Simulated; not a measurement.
# BeSe: how the functional changes the phonons

BeSe (space group F4̄3m, No. 216). Each set was computed at the lattice constants that its functional gives at zero pressure. Both runs share their settings: phonons by linear response on a 4 × 4 × 4 mesh of wavevectors (a plane-wave cutoff of 420 eV and 8 × 8 × 8 k-points).

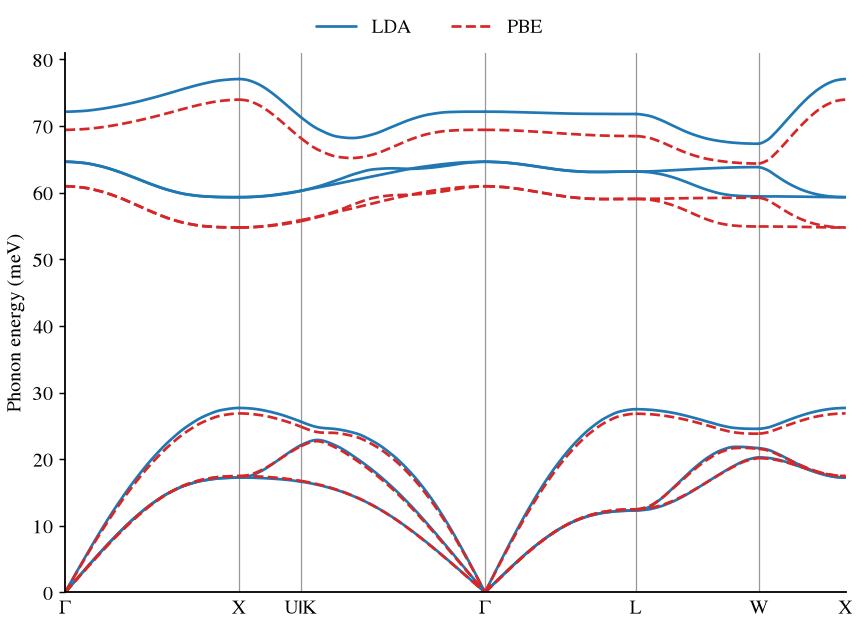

```
functional  lattice constants  highest frequency on the path
       LDA        a = 5.083 Å                       77.1 meV
       PBE        a = 5.178 Å                       74.0 meV
```

LDA has the smaller cell and the higher top frequency, PBE the larger cell and the lower: 5.7 % more volume goes with a top frequency 4.0 % lower. At X the lowest branch lies at 17.2 meV (LDA) and 17.5 meV (PBE).

Run times and hardware (DFPT phonons, BeSe, 2 atoms, k-mesh 8×8×8, cutoff 420 eV, q-mesh 4×4×4), on shared hosts:

| level | hardware | wall time |
| --- | --- | --- |
| LDA | 2 threads of Arm Neoverse V1 | 2.2 min |
| PBE | 2 threads of Arm Neoverse V2 | 2.4 min |
